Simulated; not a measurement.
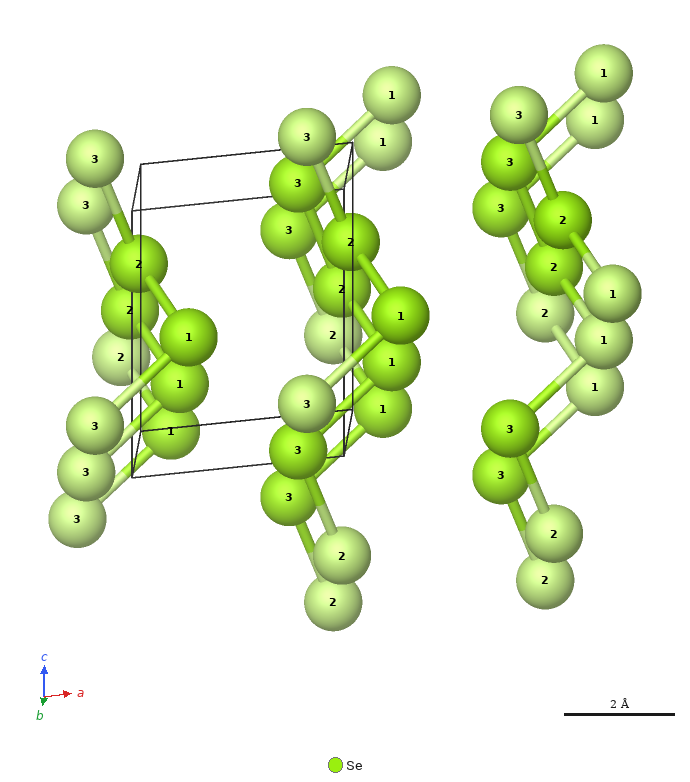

*The input geometry (ball-and-stick view of the cell of the calculation, repeated 2 × 2 × 1, seen at an oblique angle; neighbours outside the cell are drawn fainter; atoms are numbered from 1 in the order of the input).*

Near neighbours in the crystal (not all of them lie inside the picture): Se has 2 Se at 2.38 Å.

# Se: field-gradient calculation

- system: Se (P3₁21, 3 atoms in the cell)
- method: DFT, PBE, all-electron PAW with datasets made for the crystal, scalar-relativistic, no spin polarisation

The structure derives from an entry of the Crystallography Open Database. It belongs to a series of runs on one base structure; here: volume scaled by 1.01, crystal datasets. Figures and captions count atoms from 1; the log counts them from 0 in places.

Input file:
```yaml
crystal:
  lattice:
    - [4.3807057031, 0.0, 0.0]
    - [-2.1903528516, 3.7938024255, 0.0]
    - [0.0, 0.0, 4.9700572638]
  atoms:
    - { symbol: Se, position: [0.2254, 0.0, 0.3333333333] }
    - { symbol: Se, position: [0.0, 0.2254, 0.6666666667] }
    - { symbol: Se, position: [0.7746, 0.7746, 0.0] }
kpoints:
  mp_grid: { grid: [6, 6, 5] }
scf:
  occupations: { method: fermi_dirac, width: 0.03 }
hamiltonian:
  xc: pbe
  pseudopotentials: { kind: all_electron, datasets: crystal }
output:
  forces: true
  stress: true
  eigenvalues: true
  efg: { contact_densities: true }
```

Hardware: 1 thread of AMD EPYC (Zen 5), 176 GiB of memory available, shared host.

Launched with:
```bash
dft run input.yaml --threads 1 --pin off --max-ram 4096MiB --backend cpu --events-out ev --progress --plain --runs-dir out
```

The program's output:
```
hamiltonian.pseudopotentials.datasets: crystal makes datasets for this crystal and solves the spheres of its atoms anew in each pass: cutoff 200.0 eV, the density's 1000.0 eV; recipe 6b91a2fedc32.33, for an error of 0.50 meV an atom under PBE, 1.5 meV for the cell; an energy difference from a run of another recipe may be off by several times the error for the cell, under r2SCAN by more, where some 0.1 meV an atom stays at smaller errors; Se in spheres of 1.185 Å, 6 of its electrons in bands, 10 on its site; only band paths and densities of states list, in semicore columns, the levels of the semicore shells that are solved separately: 3d of Se
Engine: dft, x86_64-unknown-linux-gnu
Pseudopotentials: kind: all_electron
Pseudopotential: Se, paw, valence charge 16, recommended cutoff 200 eV (normal), crystal/all_electron/pbe/scalar/gaussian/Se, Koelling and Harmon's equation, gaussian nucleus
Functional definition: PBE
  parameter kappa = 0.804
  parameter beta = 0.06672455060314922
  exchange = pbe_x(kappa = kappa, mu = beta*pi^2/3)
  correlation = pbe_c(beta = beta)
Crystal: 3 atoms, lattice volume = 82.600 Å³
Basis set: ecut = 200 eV, 539 PW (Γ), exchange–correlation on 48×48×54 points (8 copies of the dense FFT grid, shifted against one another)
Bands: 13, of which v1, the nominal top of the filled ones, is band 9 counted from 1 (8 counted from 0)
Symmetry: 6 space group operations
Space group: P3121 (ITA 152), of the structure as read, at distance tolerance 4.4e-5 Å
k-points: 27 of 180 (time reversal used)
Non-local potential: Se, projectors of the file, l = 0: 1, l = 1: 2
PAW form: soft (Blöchl's): semilocal exchange-correlation on the pseudo side does not see the compensation charge
PAW one-centre angular grid: Se, 110 points (default); XC on its mesh's 1853 points in the sphere
Initial density: superposition of atomic densities (neutral atoms: chi_scale 0, normalization atom)
Initial wavefunctions: pseudopotential atomic-orbital guess
Functional: x = pbe(κ = 0.804, μ = 0.2195149727645171), c = pbe(β = 0.06672455060314922)
iter 1 solved again at ethr=2.08e-3 eV; its pass at ethr=1.00e-1 eV (dr2=3.75e-1 eV) is discarded
SCF iter   1: F=—  HF=-198377.038084 eV  |F-HF|=—  |Δ(HF+E_count)|=         —  Δρ=2.75e-2  dr2=3.89e-1  ethr=2.08e-3  ⟨swp⟩=4.7  Hψ=2140  notcnv=0
preconditioner: auto → Resta (q_TF=auto, 2.116 Å⁻¹)  ε∞=4.2  [insulator: Δε(μ)=1.410 eV  Ē_g=9.638 eV  σ=0.030 eV  W_gap=1.00  n_scr=20 (ndim 8)  ℏωp=17.3 eV  f_vac=0.000  D(μ)=0.00/eV (n_scr^D=0)  ε∞_Penn≈4.2]
SCF iter   2: F=—  HF=-198376.988326 eV  |F-HF|=—  |Δ(HF+E_count)|=   4.98e-2  Δρ=1.46e-2  dr2=1.13e-1  ethr=2.08e-3  ⟨swp⟩=2.0  Hψ=703  notcnv=0  defer=1
iter 3 solved again at ethr=8.96e-6 eV; its pass at ethr=6.29e-4 eV (dr2=1.61e-3 eV) is discarded
SCF iter   3: F=—  HF=-198376.978868 eV  |F-HF|=—  |Δ(HF+E_count)|=   9.46e-3  Δρ=1.52e-3  dr2=1.62e-3  ethr=8.96e-6  ⟨swp⟩=3.6  Hψ=1875  notcnv=0  defer=8
SCF iter   4: F=—  HF=-198376.979630 eV  |F-HF|=—  |Δ(HF+E_count)|=   7.62e-4  Δρ=6.45e-4  dr2=3.27e-4  ethr=8.96e-6  ⟨swp⟩=2.1  Hψ=617  notcnv=0  defer=2
SCF iter   5: F=—  HF=-198376.979964 eV  |F-HF|=—  |Δ(HF+E_count)|=   3.34e-4  Δρ=9.08e-5  dr2=9.12e-6  ethr=1.82e-6  ⟨swp⟩=3.0  Hψ=742  notcnv=0  defer=1
SCF iter   6: F=—  HF=-198376.979981 eV  |F-HF|=—  |Δ(HF+E_count)|=   1.69e-5  Δρ=2.79e-5  dr2=8.41e-7  ethr=5.07e-8  ⟨swp⟩=3.0  Hψ=760  notcnv=0  defer=1
SCF iter   7: F=-198376.979982 eV  HF=-198376.979982 eV  |F-HF|=1.64e-7  |Δ(HF+E_count)|=   8.71e-7  Δρ=7.98e-6  dr2=7.55e-8  ethr=4.67e-9  ⟨swp⟩=3.0  Hψ=764  notcnv=0  defer=1
SCF 1 converged in 7 iterations: F = -198376.979975 eV  dr2 = 7.55e-8
  Residual-converged pass: ⟨swp⟩=3.5  Hψ=862  notcnv=0  max |occ|·‖R‖ = 6.4e-6 eV (tolerance 6.5e-6 eV)  dr2=7.63e-8  dr2_onsite=1.54e-8  max |Δocc| = 8.3e-14
  greatest PAW one-centre occupation: 0.786 electrons in one spin orbital (limit 2), on the Se atom at site 2 (counted from 0), in its partial waves of l = 0
```

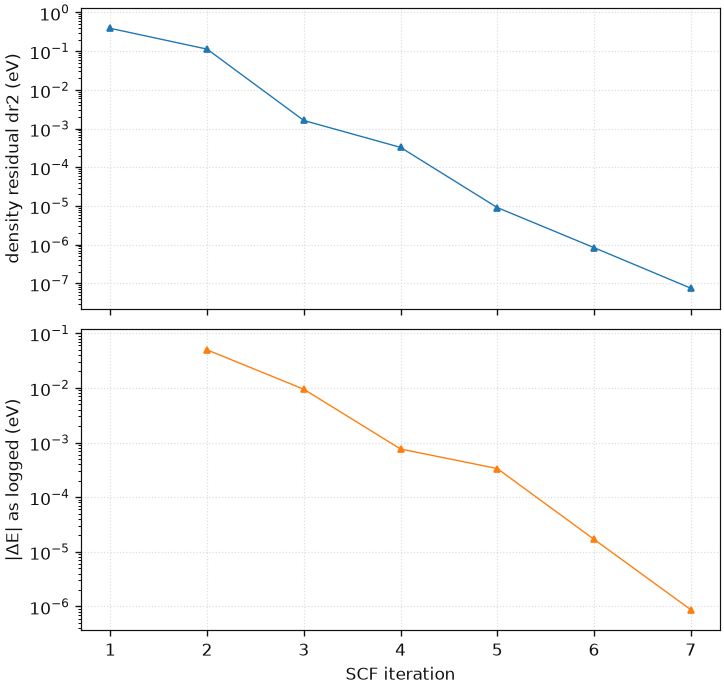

*Convergence of the self-consistent field: density residual dr2 and size of the energy change against the SCF iteration.*

The residual falls at every step.

```
SCF converged after 7 iterations
Free energy (F): -198376.979975 eV
Harris-Foulkes:  -198376.979975 eV  (|F-HF|=1.64e-7)
Internal energy: -198376.979975 eV  (E = F + TS)
E sigma→0 (E₀):  -198376.979975 eV
Past the cutoff: the bands carry plane waves up to 1.75 times it, of which those up to 1.5 times it add -0.000241 eV an atom, each by itself; the spheres take 0.000099 eV an atom off the energy for waves past 1.75 times it
By the cutoff:   a pressure is off by up to 0.005 GPa (1.2 times the spheres' own share and the shells' term, over an atom's volume, and 0.004 GPa: a bound that held against runs at twice the plane waves)
Past the cutoffs: a stress includes 0.0009 GPa for waves and charges beyond them, in addition to the slope of what the spheres take
In the spheres:  the bands' charges fall short by 9.1e-8 e at most (sound up to 1e-3), those of shells solved beside the bands by 3.4e-8 e (sound up to 5e-4)
Fermi energy:    7.849465 eV
--- Per-component energies (eV) ---
  E_band       = 17.404779
  E_kinetic    = 285.523566
  E_local      = -6515.876112  (includes V_loc(G=0)·N_el)
  E_nonlocal   = 11.961160
  E_hartree    = 2980.976762
  E_xc         = -235.372487
  E_vxc        = -286.594385  (∫ρ·V_xc dr)
  E_paw        = -207892.520950  (= ΣΔE_a)
  E_vpaw       = -17392.959703  (= ΣTr[D̂ρ^β])
  E_ewald      = -4965.079297
  E_smearing   = -0.000000  (= −TS)
  E_closure    = 17953.407382  (closes the sum)
  Σ components = -198376.979975   (vs F -198376.979975, Δ=0.00e0)
  The terms above E_closure are by the made datasets' own strengths, without shells solved beside the bands.
--- Forces (eV/Å), atoms counted from 1 ---
  atom   1  Se     0.29178397     0.00000000     0.00000000
  atom   2  Se    -0.14589199     0.25269233    -0.00000000
  atom   3  Se    -0.14589199    -0.25269233     0.00000000
  max |Σ_I F_I| component: 5.55e-17 eV/Å
--- Stress (GPa, compression-positive) ---
        1.703979      -0.000000      -0.000000
       -0.000000       1.703979       0.000000
       -0.000000       0.000000       3.100916
  P = ⅓ Tr σ = 2.1696 GPa (21.696 kbar)
  It holds what live shells' own plane waves past their cutoff add
--- PAW observables at the nuclei: V_zz in 10²¹ V/m², potentials from the cell's mean, atoms counted from 1 ---
  atom   1  Se V_zz =   -52.656603   η = 0.3338   by run symmetry: allowed
            electrostatic potential = -4707.511233 V   contact ρ = 262974.735625 e/Å³
  atom   2  Se V_zz =   -52.656603   η = 0.3338   by run symmetry: allowed
            electrostatic potential = -4707.511233 V   contact ρ = 262974.735625 e/Å³
  atom   3  Se V_zz =   -52.656603   η = 0.3338   by run symmetry: allowed
            electrostatic potential = -4707.511233 V   contact ρ = 262974.735625 e/Å³
--- Band table (eV; the first three rows and the last of 27) ---
  k-point 0: bands = ["-8.4916", "-4.4330", "-4.4330", "3.4599", "3.4599", "3.5585", "5.2587", "5.2587", "6.8655", "9.1464", "9.1464"]
  k-point 1: bands = ["-8.3043", "-5.7238", "-3.1991", "2.9938", "3.6563", "3.7450", "5.3040", "5.5965", "6.5843", "8.8496", "8.8853"]
  k-point 2: bands = ["-7.7526", "-6.8700", "-2.3625", "2.5376", "3.8560", "3.9089", "5.5580", "6.0031", "6.0744", "8.4835", "8.5967"]
  k-point 26: bands = ["-7.2918", "-6.5382", "-3.4286", "1.6895", "2.1211", "2.7477", "5.9281", "6.6949", "7.1229", "8.6322", "9.9894"]
```

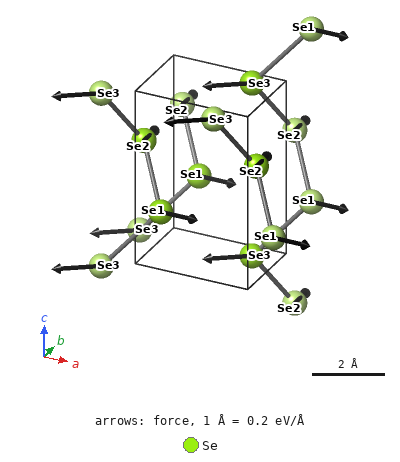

*Forces on the atoms as black arrows (ball-and-stick view of the cell of the calculation, seen slightly off an axis; neighbours outside the cell are drawn fainter; atoms are numbered from 1 in the order of the input).*

The largest act on all 3 Se atoms (0.29 eV/Å). The geometry is not a stationary point of this energy.

Key numbers:

- outcome: converged
- space group (tolerance 0.01 Å): P3₁21 (152)
- electrons in bands (core shells apart): 18
- free energy: −198376.9800 eV
- Fermi energy: 7.849 eV
- gap on the k-point mesh: 1.32 eV
- pressure: 2.17 GPa
- field gradient V_zz (10²¹ V/m²): Se −52.66, Se −52.66, Se −52.66
- largest force (length of the vector): 0.292 eV/Å
- wall time: 2.8 s
- peak memory: 0.43 GiB
